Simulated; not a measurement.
# TaPSe4: what a guessed cell relaxes into, part 2 of 3

The task: take a trial cell of TaPSe4 to zero force and stress.

DFT PBE, scalar-relativistic, plane waves, PAW. The steps go on from the part before.

## (4) Rough relaxation on the coarse mesh

input.yaml

```yaml
crystal:
  lattice:
    - [0.0, 4.32047037, 4.32047037]
    - [4.32047037, 0.0, 4.32047037]
    - [4.32047037, 4.32047037, 0.0]
  atoms:
    - { symbol: Ta, position: [0.0, 0.0, 0.0], spin: 1.0 }
    - { symbol: P, position: [0.75, 0.75, 0.75] }
    - { symbol: Se, position: [0.87469584, 0.37510139, 0.37510139] }
    - { symbol: Se, position: [0.37510139, 0.37510139, 0.37510139] }
    - { symbol: Se, position: [0.37510139, 0.87469584, 0.37510139] }
    - { symbol: Se, position: [0.37510139, 0.37510139, 0.87469584] }
basis:
  ecutwfc: 420
kpoints:
  mp_grid: { grid: [4, 4, 4] }
hamiltonian:
  xc: pbe
scf:
  occupations: { method: gaussian, width: 0.1 }
  lower_state_search: "off"
output:
  forces: true
  stress: true
  eigenvalues: true
  populations: true
magnetization:
  spin_polarized: true
relax:
  adjacent_minimum: "off"
  f_tol: 0.04
  max_steps: 70
  cell: { stress_tol: 0.4 }
```

Launch:

```sh
$ dft run input.yaml --threads 1 --pin off --max-ram 2048MiB --backend cpu --events-out ev --progress --plain --runs-dir out
```

Log:

```text
Warning: RAYON_NUM_THREADS=1 ignored (pool sized by the plan → 1); use --threads N
Engine: dft, aarch64-unknown-linux-gnu
Pseudopotentials: kind: paw
Pseudopotential: Ta, paw, valence charge 13, recommended cutoff 420 eV (normal), Ta.paw
Pseudopotential: P, paw, valence charge 5, recommended cutoff 420 eV (normal), P.paw
Pseudopotential: Se, paw, valence charge 16, recommended cutoff 420 eV (normal), Se.paw
Functional definition: PBE
  parameter kappa = 0.804
  parameter beta = 0.06672455060314922
  exchange = pbe_x(kappa = kappa, mu = beta*pi^2/3)
  correlation = pbe_c(beta = beta)
Crystal: 6 atoms, lattice volume = 161.296 Å³
Basis set: ecut = 420 eV, 3143 PW (Γ), exchange–correlation on 90×90×90 points (8 copies of the dense FFT grid, shifted against one another)
Bands: 50, of which v1, the nominal top of the filled ones, is band 41 counted from 1 (40 counted from 0)
Symmetry: 24 space group operations
Space group: F-43m (ITA 216), of the structure as read, at distance tolerance 5.4e-5 Å
Magnetic group: BNS 216.74 (UNI 1576), of the structure as read, at distance tolerance 5.4e-5 Å
k-points: 8 of 64 (time reversal used)
Non-local potential: Ta, projectors of the file, l = 0: 3, l = 1: 2, l = 2: 2, l = 3: 1
Non-local potential: P, projectors of the file, l = 0: 2, l = 1: 2, l = 2: 2
Non-local potential: Se, projectors of the file, l = 0: 2, l = 1: 2, l = 2: 3, l = 3: 1
PAW form: soft (Blöchl's): semilocal exchange-correlation on the pseudo side does not see the compensation charge
PAW one-centre angular grid: Ta, 590 points (default); XC on 64 Gauss nodes
PAW one-centre angular grid: P, 110 points (default); XC on 64 Gauss nodes
PAW one-centre angular grid: Se, 590 points (default); XC on 64 Gauss nodes
Initial density: superposition of atomic densities (chi_scale 0.1, normalization cell, long waves kept (reshape's long-wave potential 0.01 eV rms))
Starting moments: Σ|m| = 1 μB on 1 of 6 sites
Initial wavefunctions: pseudopotential atomic-orbital guess
Functional: x = pbe(κ = 0.804, μ = 0.2195149727645171), c = pbe(β = 0.06672455060314922)
SCF iter   1: F=—  HF=-32558.446846 eV  |F-HF|=—  |Δ(HF+E_count)|=         —  Δρ=4.88e-2 (↑4.88e-2 ↓4.63e-2)  dr2=5.29e1  dr2_m=9.55e-2  M=1.415 μB ∫|m|=1.556 μB  β_m=1.00  ethr=3.10e-3  ⟨swp⟩=8.0  Hψ=2968  notcnv=0
preconditioner: auto → Kerker (q_TF=auto, 2.437 Å⁻¹)  [metal: Δε(μ)=0.008 eV  Ē_g=5.890 eV  σ=0.100 eV  W_gap=0.04  n_scr=50 (ndim 8)  ℏωp=17.0 eV  f_vac=0.000  D(μ)=9.33/eV (n_scr^D=88)]
spin=Collinear: Kerker preconditioning applied to the charge; magnetization (m = ρ↑ − ρ↓) channel mixes plain (no charge-response kernel on spin).
SCF iter   2: F=—  HF=-32556.379559 eV  |F-HF|=—  |Δ(HF+E_count)|=    2.07e0  Δρ=3.01e-2 (↑3.01e-2 ↓1.76e-2)  dr2=1.12e1  dr2_m=1.26e-1  M=0.313 μB ∫|m|=0.635 μB  β_m=0.30  ethr=3.10e-3  ⟨swp⟩=3.1  Hψ=1359  notcnv=0  defer=29
SCF iter   3: F=—  HF=-32555.522587 eV  |F-HF|=—  |Δ(HF+E_count)|=   8.57e-1  Δρ=1.17e-2 (↑1.17e-2 ↓8.83e-3)  dr2=1.37e0  dr2_m=2.26e-2  M=0.346 μB ∫|m|=1.065 μB  β_m=0.30  ethr=3.10e-3  ⟨swp⟩=2.8  Hψ=1106  notcnv=0  defer=31
SCF iter   4: F=—  HF=-32555.377034 eV  |F-HF|=—  |Δ(HF+E_count)|=   1.46e-1  Δρ=1.19e-2 (↑1.19e-2 ↓7.22e-3)  dr2=2.01e0  dr2_m=1.31e-2  M=0.589 μB ∫|m|=1.522 μB  β_m=1.00  ethr=1.68e-3  ⟨swp⟩=2.7  Hψ=957  notcnv=0  defer=31
SCF iter   5: F=—  HF=-32555.421838 eV  |F-HF|=—  |Δ(HF+E_count)|=   4.48e-2  Δρ=1.44e-2 (↑1.44e-2 ↓8.55e-3)  dr2=2.78e0  dr2_m=2.77e-2  M=-0.028 μB ∫|m|=1.433 μB  β_m=0.30  ethr=1.68e-3  ⟨swp⟩=2.8  Hψ=1127  notcnv=0  defer=31
SCF iter   6: F=—  HF=-32555.263974 eV  |F-HF|=—  |Δ(HF+E_count)|=   1.58e-1  Δρ=3.58e-3 (↑2.92e-3 ↓3.58e-3)  dr2=1.63e-1  dr2_m=4.60e-3  M=0.090 μB ∫|m|=1.756 μB  β_m=1.00  ethr=1.68e-3  ⟨swp⟩=2.2  Hψ=966  notcnv=0  defer=35
SCF iter   7: F=—  HF=-32555.280520 eV  |F-HF|=—  |Δ(HF+E_count)|=   1.65e-2  Δρ=6.13e-3 (↑6.13e-3 ↓9.70e-4)  dr2=2.12e-1  dr2_m=1.37e-2  M=0.126 μB ∫|m|=2.208 μB  β_m=1.00  ethr=1.99e-4  ⟨swp⟩=2.2  Hψ=927  notcnv=0  defer=35
SCF iter   8: F=—  HF=-32555.287824 eV  |F-HF|=—  |Δ(HF+E_count)|=   7.30e-3  Δρ=2.42e-3 (↑2.42e-3 ↓1.70e-3)  dr2=4.05e-3  dr2_m=6.12e-3  M=0.025 μB ∫|m|=2.564 μB  β_m=1.00  ethr=1.99e-4  ⟨swp⟩=1.8  Hψ=901  notcnv=0  defer=33
SCF iter   9: F=—  HF=-32555.303247 eV  |F-HF|=—  |Δ(HF+E_count)|=   1.54e-2  Δρ=2.59e-3 (↑2.59e-3 ↓1.50e-3)  dr2=9.99e-3  dr2_m=5.98e-3  M=-0.004 μB ∫|m|=2.908 μB  β_m=1.00  ethr=4.94e-6  ⟨swp⟩=3.0  Hψ=1186  notcnv=0  defer=33
SCF iter  10: F=—  HF=-32555.315085 eV  |F-HF|=—  |Δ(HF+E_count)|=   1.18e-2  Δρ=1.68e-3 (↑1.11e-3 ↓1.68e-3)  dr2=3.18e-3  dr2_m=2.76e-3  M=-0.060 μB ∫|m|=3.156 μB  β_m=1.00  ethr=4.94e-6  ⟨swp⟩=2.0  Hψ=1443  notcnv=0  defer=33
SCF iter  11: F=—  HF=-32555.322367 eV  |F-HF|=—  |Δ(HF+E_count)|=   7.28e-3  Δρ=1.52e-3 (↑1.52e-3 ↓1.19e-3)  dr2=8.39e-4  dr2_m=2.69e-3  M=-0.057 μB ∫|m|=3.377 μB  β_m=1.00  ethr=3.87e-6  ⟨swp⟩=2.0  Hψ=1066  notcnv=0  defer=33
SCF iter  12: F=—  HF=-32555.327754 eV  |F-HF|=—  |Δ(HF+E_count)|=   5.39e-3  Δρ=1.18e-3 (↑1.18e-3 ↓8.52e-4)  dr2=7.12e-4  dr2_m=1.52e-3  M=-0.061 μB ∫|m|=3.549 μB  β_m=1.00  ethr=1.02e-6  ⟨swp⟩=2.6  Hψ=1478  notcnv=0  defer=33
SCF iter  13: F=—  HF=-32555.331454 eV  |F-HF|=—  |Δ(HF+E_count)|=   3.70e-3  Δρ=1.48e-3 (↑1.48e-3 ↓4.92e-4)  dr2=6.87e-3  dr2_m=1.34e-3  M=-0.045 μB ∫|m|=3.697 μB  β_m=0.30  ethr=8.69e-7  ⟨swp⟩=2.1  Hψ=1402  notcnv=0  defer=33
Mixer restart at iter 13: flushing history
spin-set hold released at iteration 13 (site moments contracting): the magnetisation degrees of freedom join the quasi-Newton model from the next iteration; the mixer history was flushed
SCF iter  14: F=—  HF=-32555.331943 eV  |F-HF|=—  |Δ(HF+E_count)|=   4.88e-4  Δρ=7.19e-4 (↑5.62e-4 ↓7.19e-4)  dr2=2.13e-4  dr2_m=5.94e-4  M=-0.073 μB ∫|m|=3.709 μB  β_m=0.42  ethr=8.69e-7  ⟨swp⟩=2.0  Hψ=1030  notcnv=0  defer=33
SCF iter  15: F=—  HF=-32555.332752 eV  |F-HF|=—  |Δ(HF+E_count)|=   8.10e-4  Δρ=8.28e-4 (↑8.28e-4 ↓5.07e-4)  dr2=8.09e-4  dr2_m=6.38e-4  M=-0.060 μB ∫|m|=3.752 μB  β_m=0.53  ethr=2.60e-7  ⟨swp⟩=2.8  Hψ=1320  notcnv=0  defer=33
SCF iter  16: F=—  HF=-32555.334202 eV  |F-HF|=—  |Δ(HF+E_count)|=   1.45e-3  Δρ=5.18e-4 (↑5.18e-4 ↓3.84e-4)  dr2=1.75e-4  dr2_m=2.91e-4  M=-0.063 μB ∫|m|=3.836 μB  β_m=0.80  ethr=2.60e-7  ⟨swp⟩=2.5  Hψ=1452  notcnv=0  defer=33
SCF iter  17: F=—  HF=-32555.335430 eV  |F-HF|=—  |Δ(HF+E_count)|=   1.23e-3  Δρ=2.30e-4 (↑2.30e-4 ↓1.40e-4)  dr2=1.06e-4  dr2_m=4.49e-5  M=-0.067 μB ∫|m|=3.969 μB  β_m=0.82  ethr=2.14e-7  ⟨swp⟩=2.9  Hψ=1539  notcnv=0  defer=33
SCF iter  18: F=—  HF=-32555.335597 eV  |F-HF|=—  |Δ(HF+E_count)|=   1.68e-4  Δρ=5.74e-5 (↑5.74e-5 ↓4.73e-5)  dr2=2.48e-5  dr2_m=2.52e-6  M=-0.075 μB ∫|m|=4.039 μB  β_m=0.80  ethr=1.29e-7  ⟨swp⟩=2.4  Hψ=1464  notcnv=0  defer=35
SCF iter  19: F=—  HF=-32555.335652 eV  |F-HF|=—  |Δ(HF+E_count)|=   5.48e-5  Δρ=4.22e-5 (↑4.22e-5 ↓3.10e-5)  dr2=1.15e-5  dr2_m=1.30e-6  M=-0.077 μB ∫|m|=4.040 μB  β_m=0.90  ethr=3.03e-8  ⟨swp⟩=1.9  Hψ=906  notcnv=0  defer=37
SCF iter  20: F=—  HF=-32555.335653 eV  |F-HF|=—  |Δ(HF+E_count)|=   4.22e-7  Δρ=1.21e-5 (↑1.21e-5 ↓7.67e-6)  dr2=1.19e-6  dr2_m=7.54e-8  M=-0.078 μB ∫|m|=4.040 μB  β_m=0.95  ethr=1.40e-8  ⟨swp⟩=1.8  Hψ=824  notcnv=0  defer=37
iter 21 did not close the SCF: its close was put off until two iterations running show no level that it waits for move by more than its bar (scf_convergence_deferred on its scf_iter line)
SCF iter  21: F=-32555.335653 eV  HF=-32555.335653 eV  |F-HF|=3.27e-9  |Δ(HF+E_count)|=   3.46e-8  Δρ=1.72e-6 (↑1.72e-6 ↓1.24e-6)  dr2=1.19e-8  dr2_m=2.03e-9  M=-0.079 μB ∫|m|=4.041 μB  β_m=0.98  ethr=1.22e-10  ⟨swp⟩=9.2  Hψ=3364  notcnv=0
SCF iter  22: F=-32555.335653 eV  HF=-32555.335653 eV  |F-HF|=3.13e-10  |Δ(HF+E_count)|=   6.54e-9  Δρ=3.63e-7 (↑3.63e-7 ↓3.58e-7)  dr2=3.17e-10  dr2_m=1.31e-10  M=-0.079 μB ∫|m|=4.042 μB  ethr=1.45e-11  ⟨swp⟩=1.2  Hψ=1893  notcnv=0
SCF 1 converged in 22 iterations: F = -32555.335653 eV  dr2 = 3.17e-10
relax step   1: F+E_penalty+E_count = -32555.33565256 eV  Δ(F+E_penalty+E_count) = +0.000e0 eV  max|allowed force component| = 8.922e-2 eV/Å  Δτ_max = 0.0000 Å  P = -11.449 GPa  Ω = 161.296 Å³  (22 SCF iters, dr2 threshold 1.00e-7 eV, accepted)
[... 25 lines left out ...]
relax step   2: F+E_penalty+E_count = -32556.83256521 eV  Δ(F+E_penalty+E_count) = -1.497e0 eV  max|allowed force component| = 5.165e-2 eV/Å  Δτ_max = 0.0133 Å  P = -9.104 GPa  Ω = 138.838 Å³  energy of the carried Pulay correction = +1.849e-3 eV  (13 SCF iters, dr2 threshold 6.00e-7 eV, accepted)
[... 22 lines left out ...]
relax step   3: F+E_penalty+E_count = -32557.54840351 eV  Δ(F+E_penalty+E_count) = -7.158e-1 eV  max|allowed force component| = 4.868e-2 eV/Å  Δτ_max = 0.0083 Å  P = -0.592 GPa  Ω = 118.550 Å³  energy of the carried Pulay correction = +3.775e-3 eV  (12 SCF iters, dr2 threshold 6.00e-7 eV, accepted)
[... 20 lines left out ...]
relax step   4: F+E_penalty+E_count = -32557.54766619 eV  Δ(F+E_penalty+E_count) = +7.373e-4 eV  max|allowed force component| = 9.876e-2 eV/Å  Δτ_max = 0.0149 Å  P = +0.279 GPa  Ω = 117.240 Å³  energy of the carried Pulay correction = +3.909e-3 eV  (10 SCF iters, dr2 threshold 6.00e-7 eV, rejected (line search))
[... 18 lines left out ...]
relax step   5: F+E_penalty+E_count = -32557.55082830 eV  Δ(F+E_penalty+E_count) = -2.425e-3 eV  max|allowed force component| = 1.119e-2 eV/Å  Δτ_max = 0.0040 Å  P = -0.118 GPa  Ω = 117.834 Å³  energy of the carried Pulay correction = +3.848e-3 eV  (10 SCF iters, accepted)
[... 13 lines left out ...]
relax step   6: F+E_penalty+E_count = -32557.54800352 eV  Δ(F+E_penalty+E_count) = +2.825e-3 eV  max|allowed force component| = 1.128e-2 eV/Å  Δτ_max = 0.0000 Å  P = -0.119 GPa  Ω = 117.834 Å³  stress off target by 1.19e-1 GPa  SCF on the basis re-selected at this cell (its energy is not comparable with the rows above)  (6 SCF iters)
basis re-selected at this cell: Δ(F+E_penalty+E_count) = +2.825e-3 eV, ΔP = -0.001 GPa vs the last step (what re-selecting the basis moved, of the pressure what is left beyond the Pulay correction that the steps carried, after the strain that the cell walked since its last selection, with what the two solves' SCF thresholds leave and, on support functions, any second-order correction that the steps lacked; it is no measure of the basis error at this ecutwfc). The dense FFT grid was sized anew with the basis: this SCF ran on 40×40×40 points, the steps before it on 45×45×45, so part of this shift can come from that change (see relax.cell in the input reference). This SCF's stress stands 1.19e-1 GPa from its target on what of the cell is left free (relax.cell.stress_tol is 4.00e-1 GPa) and its largest allowed force component is 1.13e-2 eV/Å (relax.f_tol is 4.00e-2 eV/Å): within both
SCF converged after 6 iterations
Magnetization: 0.0000 μB (41.0000 up, 41.0000 down)
Absolute magnetization: 0.0000 μB (∫|ρ↑−ρ↓|, with the PAW one-centre terms)
Spin contamination: 0.0000 ħ² per cell (⟨S²⟩ above its minimum at these occupations)
Per-site moments (μB) at R_I (Å): [(-1.3164564083636868e-5, 1.3298627861720118), (1.0975740345541358e-5, 1.3319342875352018), (3.262266266050266e-6, 1.1252667902275975), (3.2622662658231517e-6, 1.1252667902275975), (3.2622662661258377e-6, 1.1252667902275975), (3.262266266109136e-6, 1.1252667902275975)]
Free energy (F): -32557.548004 eV
Harris-Foulkes:  -32557.548004 eV  (|F-HF|=5.09e-11)
Internal energy: -32557.516899 eV  (E = F + TS)
E sigma→0 (E₀):  -32557.532451 eV
Entropy (-TS):   -0.031105 eV (-5.184 meV/atom)
Fermi energy:    12.430091 eV
--- Per-component energies (eV) ---
  E_band       = -1498.312494
  E_kinetic    = 899.404218
  E_local      = -10093.654361  (includes V_loc(G=0)·N_el)
  E_nonlocal   = -2328.942987
  E_hartree    = 4963.769799
  E_xc         = -692.304722
  E_vxc        = -651.874878  (∫ρ·V_xc dr)
  E_paw        = -16613.407784  (= ΣΔE_a)
  E_vpaw       = 749.216641  (= ΣTr[D̂ρ^β])
  E_aug_tail   = -0.002176  (compensation charges beyond the density's cutoff)
  E_ewald      = -8692.378888
  E_smearing   = -0.031105  (= −TS)
  E_closure    = 0.000000  (closes the sum)
  Σ components = -32557.548004   (vs F -32557.548004, Δ=0.00e0)
--- Forces (eV/Å), atoms counted from 1 ---
  atom   1  Ta    -0.00000000    -0.00000000     0.00000000
  atom   2  P     -0.00000000    -0.00000000     0.00000000
  atom   3  Se     0.01127591    -0.01127591    -0.01127591
  atom   4  Se     0.01127591     0.01127591     0.01127591
  atom   5  Se    -0.01127591     0.01127591    -0.01127591
  atom   6  Se    -0.01127591    -0.01127591     0.01127591
  max |Σ_I F_I| component: 2.26e-16 eV/Å
--- Stress (GPa, compression-positive) ---
       -0.119084       0.000000       0.000000
        0.000000      -0.119084      -0.000000
        0.000000      -0.000000      -0.119084
  P = ⅓ Tr σ = -0.1191 GPa (-1.191 kbar)
--- Band table (eV; the first three rows and the last of 16) ---
  k-point 0 ↑: bands = ["-57.1231", "-36.4674", "-36.4454", "-36.4454", "-36.4454", "-36.4334", "-36.4334", "-36.4219", "-36.4219", "-36.4219", "-36.4007", "-36.4007", "-36.4007", "-36.3475", "-36.3475", "-36.3475", "-36.3437", "-36.3437", "-36.3380", "-36.3380", "-36.3380", "-23.4846", "-23.4846", "-23.4846", "-4.5867", "-0.0662", "-0.0662", "-0.0662", "3.0268", "3.8418", "5.8925", "5.8925", "5.8925", "7.4162", "7.4162", "10.8619", "10.8619", "10.8619", "12.1790", "13.4994", "13.4994", "13.4994", "13.9344", "13.9344", "13.9344", "13.9631", "13.9631", "15.1446", "15.1446", "15.1446"]
[... 3 lines left out ...]
--- Relaxed structure (5 steps of the walk, 4 accepted, 1 SCFs on fresh bases) ---
  F+E_penalty+E_count = -32557.54800352 eV   max|allowed force component| = 1.128e-2 eV/Å   (the final SCF, on the basis selected at the relaxed cell)
  cell:  # Å, volume = 117.8342 Å³
    - [-6.420168761448444e-33, 3.891172059962862, 3.891172059962862]
    - [3.891172059962862, 1.5286116098686778e-34, 3.891172059962862]
    - [3.891172059962862, 3.891172059962862, -1.0343605226778048e-32]
  atoms:
    - { symbol: Ta, position: [-3.703252876327251e-17, -3.701579906982659e-17, -3.689869121570498e-17] }
    - { symbol: P, position: [0.7500000000000001, 0.7500000000000001, 0.7500000000000001] }
    - { symbol: Se, position: [0.8782102780566847, 0.3739299073144385, 0.3739299073144384] }
    - { symbol: Se, position: [0.3739299073144385, 0.3739299073144385, 0.3739299073144385] }
    - { symbol: Se, position: [0.3739299073144385, 0.8782102780566847, 0.3739299073144384] }
    - { symbol: Se, position: [0.3739299073144385, 0.3739299073144385, 0.8782102780566847] }
--- Löwdin populations: 6 sites ---
  site symbol       q [e]    m [muB]
     0     Ta     12.4544    -0.0000
     1      P      5.3637     0.0000
     2     Se     15.9259     0.0000
     3     Se     15.9259     0.0000
     4     Se     15.9259     0.0000
     5     Se     15.9259     0.0000
  spilling = 0.005833 (of n_electrons = 82.000000)
```

Run time: 92 s. Hardware: 1 thread of Arm Neoverse V2, shared host; peak memory 0.47 GiB.

Step by step:

```csv
step,E - E(step 1) (eV/cell),largest force component (eV/Å),pressure (GPa),volume (Å³)
1,0.0000,0.0892,-11.45,161.30
2,-1.4969,0.0517,-9.10,138.84
3,-2.2128,0.0487,-0.59,118.55
4,-2.2120,0.0988,0.28,117.24
5,-2.2152,0.0112,-0.12,117.83
6,-2.2124,0.0113,-0.12,117.83
```

Step 1 is the start. Step 6 repeats the geometry before it on a plane-wave basis chosen anew for that cell, so its energy need not be comparable with the rows above. Step 4 was tried and not accepted.

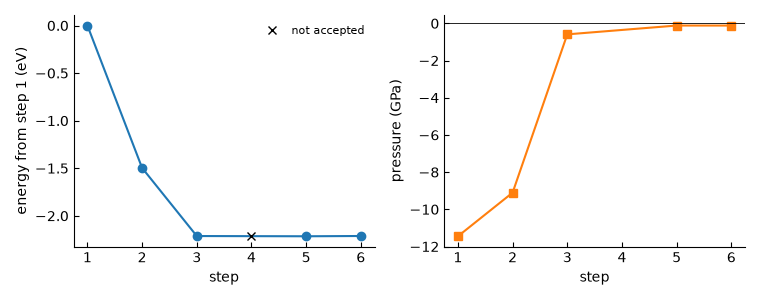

Energy and pressure along the relaxation.

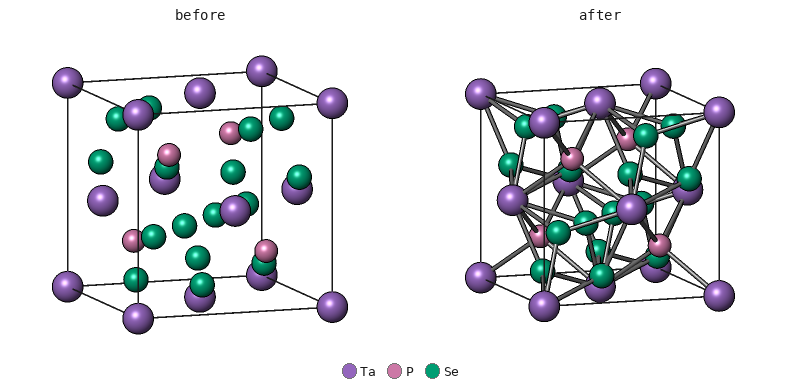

The structure before (left) and after (right) the relaxation, drawn at the same scale.

Lengths and angles in the start's conventional setting:

|  | before | after | change |
| --- | --- | --- | --- |
| a (Å) | 8.641 | 7.782 | -9.9 % |
| b (Å) | 8.641 | 7.782 | -9.9 % |
| c (Å) | 8.641 | 7.782 | -9.9 % |
| volume (Å³/atom) | 26.88 | 19.64 | -26.9 % |
| shortest distance (Å) | 3.053 | 2.728 | -10.6 % |
| space group (0.01 Å) | F-43m | F-43m | same |

Forces and stress were held to the start's 24 operations: a distortion of lower symmetry was not tested.

Per atom:

| atom | Löwdin electrons |
| --- | --- |
| Ta1 | 12.45 |
| P2 | 5.36 |
| Se3 | 15.93 |
| Se4 | 15.93 |
| Se5 | 15.93 |
| Se6 | 15.93 |

The Löwdin counts miss 0.48 of the 82 electrons, which the atomic orbitals do not span, so they are no charges.

(Part 2 of 3 ends here.)
